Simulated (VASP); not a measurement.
**Run report: NiO$_{2}$, single-point calculation**

- system: NiO$_{2}$ (P-3m1, 3 atoms in the cell)
- method: Kohn-Sham DFT of a periodic cell, PBE, VASP PAW PBE potentials, recommended, spin-polarised (VASP 6.6.1)

The structure derives from a Materials Project entry. It belongs to a series of runs on one base structure; here: grid = ENCUT=700 k=2x2x2 ISMEAR=0 SIGMA=0.05 PREC=Accurate EDIFF=1e-06 LREAL=False ADDGRID=False LASPH=True.

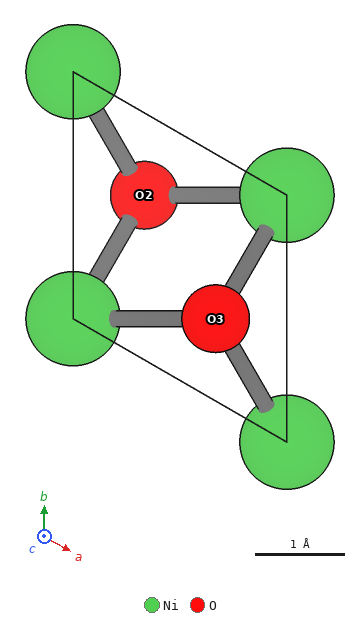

The structure as given in the input (ball-and-stick view of the cell of the calculation, along the c axis; atoms are numbered from 1 in the order of the input). Near neighbours in the crystal (not all of them lie inside the picture): Ni has 6 O at 1.88 Å; O has 3 Ni at 1.88 Å.

INCAR
```
SYSTEM = NiO2
PREC = Accurate ; ENCUT = 700
EDIFF = 1E-6 ; ISMEAR = 0
SIGMA = 0.05 ; LREAL = .FALSE.
LASPH = .TRUE. ; NELM = 100
ALGO = Normal ; ISIF = 2
LWAVE = .FALSE. ; LCHARG = .FALSE.
ISPIN = 2 ; MAGMOM = 1 0 0
LORBIT = 11 ; LMAXMIX = 4
GGA = PE ; ADDGRID = .FALSE.
```

KPOINTS
```
regular mesh
0
G
  2 2 2
  0 0 0
```

POSCAR
```
NiO2
1.0
    2.7987818650      0.0000000000      0.0000000000
   -1.3993909325      2.4238161948      0.0000000000
    0.0000000000      0.0000000000      4.6182730000
Ni O
1 2
Direct
    0.0000000000      0.0000000000      0.5000000000
    0.3333333333      0.6666666667      0.2939610000
    0.6666666667      0.3333333333      0.7060390000
```

Hardware: 1 thread of Intel Xeon @ 2.90GHz (Ice Lake), 128 GiB of memory available, shared host.

Command:
```bash
cat potpaw_PBE.64/Ni/POTCAR potpaw_PBE.64/O/POTCAR > POTCAR
mpirun -np 1 vasp_std > vasp.out
```

OSZICAR
```
N       E                     dE             d eps       ncg     rms          rms(c)
DAV:   1     0.169467925191E+03    0.16947E+03   -0.13872E+04   264   0.201E+03
DAV:   2    -0.120545900853E+02   -0.18152E+03   -0.17052E+03   304   0.372E+02
DAV:   3    -0.251630623384E+02   -0.13108E+02   -0.13035E+02   272   0.114E+02
DAV:   4    -0.253211442846E+02   -0.15808E+00   -0.15796E+00   296   0.130E+01
DAV:   5    -0.253242721253E+02   -0.31278E-02   -0.31277E-02   288   0.171E+00    0.280E+01
DAV:   6    -0.307978617723E+02   -0.54736E+01   -0.66665E+01   280   0.160E+02    0.379E+01
DAV:   7    -0.179935629256E+02    0.12804E+02   -0.19979E+01   304   0.963E+01    0.467E+00
DAV:   8    -0.180602903030E+02   -0.66727E-01   -0.14190E+00   288   0.126E+01    0.292E+00
DAV:   9    -0.180525850628E+02    0.77052E-02   -0.11914E-01   336   0.672E+00    0.107E+00
DAV:  10    -0.180433218954E+02    0.92632E-02   -0.21467E-02   296   0.300E+00    0.202E-01
DAV:  11    -0.180434326597E+02   -0.11076E-03   -0.28826E-03   320   0.772E-01    0.176E-01
DAV:  12    -0.180432762998E+02    0.15636E-03   -0.90592E-04   288   0.625E-01    0.789E-02
DAV:  13    -0.180432686086E+02    0.76911E-05   -0.11624E-04   328   0.188E-01    0.312E-02
DAV:  14    -0.180432763546E+02   -0.77460E-05   -0.31299E-05   256   0.757E-02    0.622E-03
DAV:  15    -0.180432765031E+02   -0.14851E-06   -0.89964E-07   224   0.139E-02
   1 F= -.18043277E+02 E0= -.18043277E+02  d E =-.131750E-11  mag=     0.0000
```

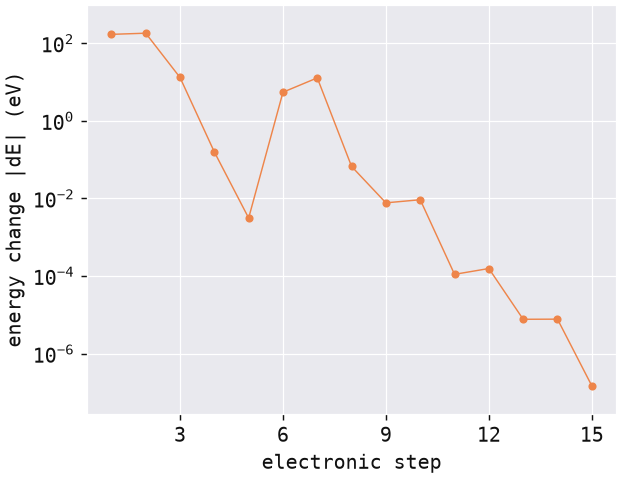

Convergence of the self-consistent field: energy change |dE| against the electronic step. It takes 15 electronic steps. The density is held fixed in the first few steps, and dE rises again when its update begins.

Parts of OUTCAR
```
SYSTEM = NiO2
   PREC = Accurate
   ENCUT = 700
   EDIFF = 1E-6
   ISMEAR = 0
   LREAL = .FALSE.
   LASPH = .TRUE.
   NELM = 100
   ISIF = 2
   ISPIN = 2
   LORBIT = 11
   GGA = PE

 Found      4 irreducible k-points:

 Following reciprocal coordinates:
            Coordinates               Weight
  0.000000  0.000000  0.000000      1.000000
  0.500000  0.000000  0.000000      3.000000
  0.000000  0.000000  0.500000      1.000000
  0.500000  0.000000  0.500000      3.000000
   k-points           NKPTS =      4   k-points in BZ     NKDIM =      4   number of bands    NBANDS=     16
   number of dos      NEDOS =    301   number of ions     NIONS =      3
   total plane-waves  NPLWV =  23040
   dimension x,y,z NGX =    24 NGY =   24 NGZ =   40
   dimension x,y,z NGXF=    48 NGYF=   48 NGZF=   80
   ions per type =               1   2
   NGX,Y,Z   is equivalent  to a cutoff of  14.26, 14.26, 14.40 a.u.
   NGXF,Y,Z  is equivalent  to a cutoff of  28.51, 28.51, 28.80 a.u.
 SYSTEM =  NiO2
   PREC   = accura    normal or accurate (medium, high low for compatibility)
   ISTART =      0    job   : 0-new  1-cont  2-samecut
   ICHARG =      2    charge: 1-file 2-atom 10-const
   ISPIN  =      2    spin polarized calculation?
   LNONCOLLINEAR =      F non collinear calculations
   LSORBIT =      F    spin-orbit coupling
   LASPH  =      T    aspherical Exc in radial PAW
   ENCUT  =  700.0 eV  51.45 Ry    7.17 a.u.   6.04  6.04  9.96*2*pi/ulx,y,z
   NELM   =    100;   NELMIN=  2; NELMDL= -5     # of ELM steps
   EDIFF  = 0.1E-05   stopping-criterion for ELM
   LREAL  =      F    real-space projection
   EDIFFG = 0.1E-04   stopping-criterion for IOM
   NSW    =      0    number of steps for IOM
   IBRION =     -1    ionic relax: 0-MD 1-quasi-New 2-CG
   NFREE  =      0    steps in history (QN), initial steepest desc. (CG)
   ISIF   =      2    stress and relaxation
   ISYM   =      2    0-nonsym 1-usesym 2-fastsym
   POTIM  = 0.5000    time-step for ionic-motion
   TEBEG  =    0.0;   TEEND  =   0.0 temperature during run
   PSTRESS=    0.0 pullay stress
   NELECT =      22.0000    total number of electrons
   NUPDOWN=      -1.0000    fix difference up-down
   EMIN   =  10.00;   EMAX   =-10.00  energy-range for DOS
   EFERMI =   0.00;   METHOD = LEGACY
   ISMEAR =     0;   SIGMA  =   0.05  broadening in eV -4-tet -1-fermi 0-gaus
   EFERMI_NEDOS =   21; number of points for ismear=-14 and -15
   IALGO  =     38    algorithm
   IMIX   =      4    mixing-type and parameters
     AMIX     =   0.40;   BMIX     =  1.00
     AMIX_MAG =   1.60;   BMIX_MAG =  1.00
  volume/ion in A,a.u.               =      10.44        70.47
  Fermi-wavevector in a.u.,A,eV,Ry     =   1.455123  2.749783 28.808732  2.117382
  Thomas-Fermi vector in A             =   2.572194
   LORBIT       =     11    0 simple, 1 ext, 2 COOP (PROOUT), +10 PAW based schemes
   GGA     = PE    functional components
   LHFCALC =     F    Hartree Fock is set to
   AEXX    =    0.0000 exact exchange contribution
   IVDW    =     0    specifies the selected vdW correction
   LEPSILON=     F    determine dielectric tensor
   LRPA    =     F    only Hartree local field effects (RPA)
 spin polarized calculation
 Gauss-broadening in eV      SIGMA  =   0.05
  energy-cutoff  :      700.00
  volume of cell :       31.33
 maximum number of plane-waves:      1316
   NGX = 13   NGY = 13   NGZ = 19

 number of electron      22.0000005 magnetization      -0.0000228

 number of electron      22.0000005 magnetization       0.0000074

 Free energy of the ion-electron system (eV)
  ---------------------------------------------------
  ext. energy  EPLUGINS =         0.00000000
  ---------------------------------------------------
  free energy    TOTEN  =       -18.04327650 eV

  energy without entropy =      -18.04327650  energy(sigma->0) =      -18.04327650

 E-fermi :   2.8417     XC(G=0): -10.7945     alpha+bet :-10.4976

 val. band max:        2.6087144445   @ k =   0.0000   0.0000   0.5000
 cond. band min:       4.2861462012   @ k =   0.5000   0.0000   0.0000
 fundamental gap:      1.6774317566
 Fermi energy:         2.8416673469

 spin component 1

 k-point     1 :       0.0000    0.0000    0.0000
  band No.  band energies     occupation
      1     -16.8645      1.00000
      2     -14.4807      1.00000
      3      -3.0519      1.00000
      4      -2.6740      1.00000
      5      -2.6740      1.00000
      6       0.6467      1.00000
      7       0.6467      1.00000
      8       1.6541      1.00000
      9       1.6541      1.00000
     10       1.9455      1.00000
     11       2.3117      1.00000
     12       4.9058      0.00000
     13       4.9058      0.00000
     14      10.4566      0.00000
     15      13.9103      0.00000
     16      17.6722      0.00000

 k-point     2 :       0.5000    0.0000    0.0000
  band No.  band energies     occupation
      1     -15.0089      1.00000
      2     -14.8806      1.00000
      3      -3.7822      1.00000
      4      -1.9735      1.00000
      5      -1.7435      1.00000
      6      -1.1257      1.00000
      7      -0.0140      1.00000
      8       0.5185      1.00000
      9       0.9947      1.00000
     10       1.1256      1.00000
     11       1.7230      1.00000
     12       4.2861      0.00000
     13       4.8737      0.00000
     14      15.2866      0.00000
     15      16.1379      0.00000
     16      16.8954      0.00000

 k-point     3 :       0.0000    0.0000    0.5000
  band No.  band energies     occupation
      1     -16.7520      1.00000
      2     -14.6742      1.00000
      3      -2.6645      1.00000
      4      -2.6645      1.00000
      5      -2.3481      1.00000
      6       0.6439      1.00000
      7       0.6439      1.00000
      8       0.6660      1.00000
      9       1.6158      1.00000
     10       1.6158      1.00000
     11       2.6087      1.00000
     12       4.9469      0.00000
     13       4.9469      0.00000
     14      12.5760      0.00000
     15      12.6829      0.00000
     16      17.0202      0.00000

 k-point     4 :       0.5000    0.0000    0.5000
  band No.  band energies     occupation
      1     -14.9630      1.00000
      2     -14.9154      1.00000
      3      -3.8857      1.00000
      4      -2.0993      1.00000
      5      -2.0121      1.00000
      6      -0.9960      1.00000
      7       0.0728      1.00000
      8       0.9938      1.00000
      9       1.0966      1.00000
     10       1.1223      1.00000
     11       1.6404      1.00000
     12       4.2974      0.00000
     13       4.7905      0.00000
     14      14.5863      0.00000
     15      15.6617      0.00000
     16      17.7001      0.00000
 Fermi energy:         2.8416673469

 spin component 2

 k-point     1 :       0.0000    0.0000    0.0000
  band No.  band energies     occupation
      1     -16.8644      1.00000
      2     -14.4806      1.00000
      3      -3.0519      1.00000
      4      -2.6740      1.00000
      5      -2.6740      1.00000
      6       0.6467      1.00000
      7       0.6467      1.00000
      8       1.6541      1.00000
      9       1.6541      1.00000
     10       1.9456      1.00000
     11       2.3117      1.00000
     12       4.9058      0.00000
     13       4.9058      0.00000
     14      10.4566      0.00000
     15      13.9103      0.00000
     16      17.6722      0.00000

 k-point     2 :       0.5000    0.0000    0.0000
  band No.  band energies     occupation
      1     -15.0089      1.00000
      2     -14.8806      1.00000
      3      -3.7822      1.00000
      4      -1.9734      1.00000
      5      -1.7435      1.00000
      6      -1.1257      1.00000
      7      -0.0140      1.00000
      8       0.5185      1.00000
      9       0.9947      1.00000
     10       1.1256      1.00000
     11       1.7230      1.00000
     12       4.2862      0.00000
     13       4.8737      0.00000
     14      15.2866      0.00000
     15      16.1379      0.00000
     16      16.8954      0.00000

 k-point     3 :       0.0000    0.0000    0.5000
  band No.  band energies     occupation
      1     -16.7520      1.00000
      2     -14.6742      1.00000
      3      -2.6645      1.00000
      4      -2.6645      1.00000
      5      -2.3481      1.00000
      6       0.6439      1.00000
      7       0.6439      1.00000
      8       0.6660      1.00000
      9       1.6158      1.00000
     10       1.6158      1.00000
     11       2.6087      1.00000
     12       4.9470      0.00000
     13       4.9470      0.00000
     14      12.5761      0.00000
     15      12.6829      0.00000
     16      17.0202      0.00000

 k-point     4 :       0.5000    0.0000    0.5000
  band No.  band energies     occupation
      1     -14.9630      1.00000
      2     -14.9154      1.00000
      3      -3.8857      1.00000
      4      -2.0993      1.00000
      5      -2.0121      1.00000
      6      -0.9960      1.00000
      7       0.0728      1.00000
      8       0.9938      1.00000
      9       1.0966      1.00000
     10       1.1223      1.00000
     11       1.6404      1.00000
     12       4.2974      0.00000
     13       4.7906      0.00000
     14      14.5864      0.00000
     15      15.6617      0.00000
     16      17.7001      0.00000

------------------------ aborting loop because EDIFF is reached ----------------------------------------

  FORCE on cell =-STRESS in cart. coord.  units (eV):
  Direction    XX          YY          ZZ          XY          YZ          ZX
  --------------------------------------------------------------------------------------
  -------------------------------------------------------------------------------------
  Total       -0.0687916     -0.0687916     -0.7141331      0.0000000      0.0000000      0.0000000
  in kB       -3.5180137     -3.5180137    -36.5208929      0.0000000      0.0000000      0.0000000
  external PRESSURE =     -14.5189734 kB  Pullay stress =       0.0000000 kB

 VOLUME and BASIS-vectors are now :
 -----------------------------------------------------------------------------
  energy-cutoff  :      700.00
  volume of cell :       31.33
      direct lattice vectors                 reciprocal lattice vectors
     2.798781865  0.000000000  0.000000000     0.357298299  0.206286269  0.000000000
    -1.399390933  2.423816195  0.000000000     0.000000000  0.412572538  0.000000000
     0.000000000  0.000000000  4.618273000     0.000000000  0.000000000  0.216531158

 POSITION                                       TOTAL-FORCE (eV/Angst)
 -----------------------------------------------------------------------------------
      0.00000      0.00000      2.30914        -0.000000      0.000000      0.000000
     -0.00000      1.61588      1.35759         0.000000      0.000000      0.729741
      1.39939      0.80794      3.26068        -0.000000      0.000000     -0.729741
 -----------------------------------------------------------------------------------
    total drift:                               -0.000000      0.000000      0.000000

  FREE ENERGIE OF THE ION-ELECTRON SYSTEM (eV)
  ---------------------------------------------------
  free  energy   TOTEN  =       -18.0432765031 eV

  energy  without entropy=      -18.0432765031  energy(sigma->0) =      -18.04327650

 total charge

# of ion       s       p       d       tot
------------------------------------------
    1        0.485   0.795   8.221   9.502
    2        1.588   3.321   0.000   4.909
    3        1.588   3.321   0.000   4.909
--------------------------------------------------
tot          3.661   7.438   8.221  19.320

 magnetization (x)

# of ion       s       p       d       tot
------------------------------------------
    1        0.000   0.000   0.000   0.000
    2        0.000  -0.000   0.000  -0.000
    3        0.000  -0.000   0.000  -0.000
--------------------------------------------------
tot          0.000  -0.000   0.000   0.000
```

CONTCAR
```
NiO2
   1.00000000000000
     2.7987818650000000    0.0000000000000000    0.0000000000000000
    -1.3993909325000000    2.4238161948000001    0.0000000000000000
     0.0000000000000000    0.0000000000000000    4.6182730000000003
  Ni              O
     1     2
Direct
     0.0000000000000000    0.0000000000000000    0.5000000000000000
     0.3333333332999970    0.6666666667000030    0.2939610000000030
     0.6666666667000030    0.3333333332999970    0.7060389999999970

  0.00000000E+00  0.00000000E+00  0.00000000E+00
  0.00000000E+00  0.00000000E+00  0.00000000E+00
  0.00000000E+00  0.00000000E+00  0.00000000E+00
```

Results in brief

- outcome: converged
- space group (tolerance 0.01 Å): P-3m1 (164)
- electrons treated: 22
- free energy: −18.0433 eV
- Fermi energy: 2.842 eV
- gap on the k-point mesh: 1.68 eV
- net moment of the cell: 0.00 μB
- pressure: −1.45 GPa
- largest force (length of the vector): 0.730 eV/Å
- wall time: 15 s
- peak memory: 0.17 GiB

Settings chosen away from the usual ones: grid = ENCUT=700 k=2x2x2 ISMEAR=0 SIGMA=0.05 PREC=Accurate EDIFF=1e-06 LREAL=False ADDGRID=False LASPH=True. The settings depart from the standard set-up of this series, which can bear on the numbers. Semilocal DFT without U tends to delocalise the d electrons of such compounds and to underestimate the gap.
